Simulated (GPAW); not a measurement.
# Si K edge of the forms of CaSi2

Can the Si K edge tell the forms of CaSi2 apart?

Each spectrum comes from a core-hole supercell calculation (GPAW, LDA, excited-electron core hole (neutral cell), supercells with 6.7 to 6.9 Å between holes, Gaussian full width 0.9 eV up to 4 eV, rising linearly to 3.5 eV at 25 eV). Logs are left out.

### 1. The absorbers

| crystal | absorber's surroundings | own zero (eV) | rising edge (eV) | first and strongest maxima up to 24 eV above its own zero, eV (height) |
| --- | --- | --- | --- | --- |
| CaSi2 (P-3m1) | 3 Si at 2.45 Å and 3 Ca at 3.04 Å (distorted octahedral, site symmetry 3m) | 1828.6 | 1828.6 | 1.0 eV (1.70), 4.3 eV (1.30), 10.4 eV (1.06) and 19.3 eV (0.83) |
| CaSi2 (R-3m) | 3 Si at 2.41 Å (pyramidal, site symmetry 3m) | 1828.3 | 1828.5 | 1.9 eV (1.18), 4.3 eV (1.65), 9.7 eV (0.98) and 17.2 eV (0.92) |

Volume per atom: 22.25 Å³ (P-3m1) and 22.45 Å³ (R-3m).

The rising edge is the photon energy at which the scaled intensity first reaches 0.6 (total-energy differences, less 14.9 eV, the free-atom term for the hole's spin); it carries a common error. In the free atom LDA prices this hole about 8 eV below PBE, which is itself good to a few eV.

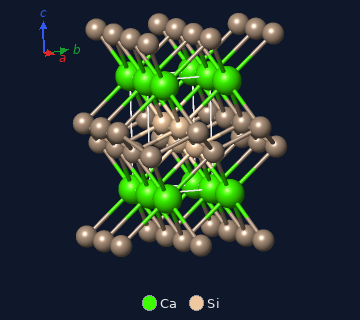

CaSi2 (P-3m1) (calcium green, silicon light orange). 2×1×1 cells are drawn. Some periodic images of atoms are drawn too.

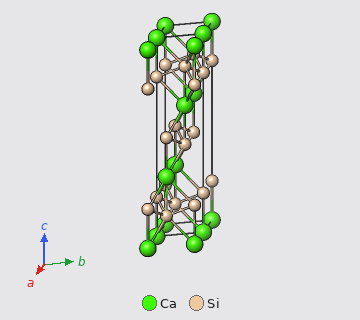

CaSi2 (R-3m) (calcium green, silicon light orange). 2×1×1 conventional cells are drawn. Some periodic images of atoms are drawn too.

### 2. The spectra

Energy from 1828.3 eV, the lowest zero; each curve has a mean of 1 over its first 20 eV:

| E (eV) | CaSi2 P-3m1 | CaSi2 R-3m |
| --- | --- | --- |
| -2.0 | 0.00 | 0.00 |
| -0.5 | 0.03 | 0.09 |
| 1.0 | 1.63 | 0.86 |
| 2.5 | 0.95 | 1.10 |
| 4.0 | 1.22 | 1.59 |
| 5.5 | 1.21 | 1.44 |
| 7.0 | 1.11 | 1.22 |
| 8.5 | 1.09 | 0.92 |
| 10.0 | 1.01 | 0.97 |
| 11.5 | 0.98 | 0.79 |
| 13.0 | 0.79 | 0.80 |
| 14.5 | 0.80 | 0.89 |
| 16.0 | 0.77 | 0.85 |
| 17.5 | 0.75 | 0.91 |
| 19.0 | 0.82 | 0.77 |
| 20.5 | 0.82 | 0.76 |
| 22.0 | 0.78 | 0.79 |
| 23.5 | 0.72 | 0.77 |
| 25.0 | 0.65 | 0.79 |
| 26.5 | 0.65 | 0.81 |
| 28.0 | 0.72 | 0.71 |

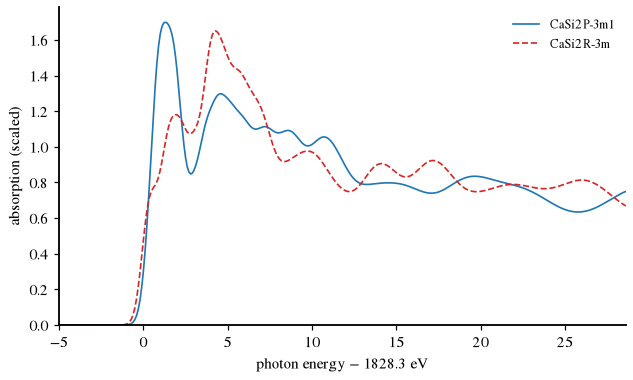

The Si K edges.

### 3. Reading

After the best relative shift (up to 4 eV allowed) the shapes differ by 20 % r.m.s. (of the curve's own r.m.s. level). Between 0 and 20 eV on the axis shown, they part most near 1.0 eV, where CaSi2 (P-3m1) is higher by 0.8. The rising edges coincide within 0.3 eV. The computed edges of the forms differ. How much of a difference is left by the finite cells wasn't tested for these crystals. A K edge sees empty p states on the absorber.

 Lifetime broadening is put in by hand, and intensities beyond about 20 eV depend on it. Meshes are coarse enough for small ripples in CaSi2 (P-3m1) and CaSi2 (R-3m). The structures are entries of the Crystallography Open Database and the Materials Project (computed), used as given.

Measured cost of this study's runs, whether or not they are used above (GPAW, LDA, CaSi2, cutoff 430 eV), all on 4 MPI ranks of Arm Neoverse V2, shared host:

| run | atoms | k-mesh | spectrum's k-mesh | empty bands | core hole | wall time |
| --- | --- | --- | --- | --- | --- | --- |
| SCF | 3 | 8×8×8 | – | – | – | 20 s |
| SCF | 12 | 3×3×3 | – | – | – | 18 s |
| core-level spectrum | 12 | 3×3×3 | 4×4×4 | 163 | XCH | 3.3 min |
| SCF | 3 | 7×7×5 | – | – | – | 5.4 s |
| SCF | 18 | 3×3×2 | – | – | – | 48 s |
| core-level spectrum | 18 | 3×3×2 | 4×4×2 | 240 | XCH | 7.1 min |

[Hosts, paths, dates, database ids (printed as entryN), source tags and the programs' standing remarks are cut or masked in the printed files.]
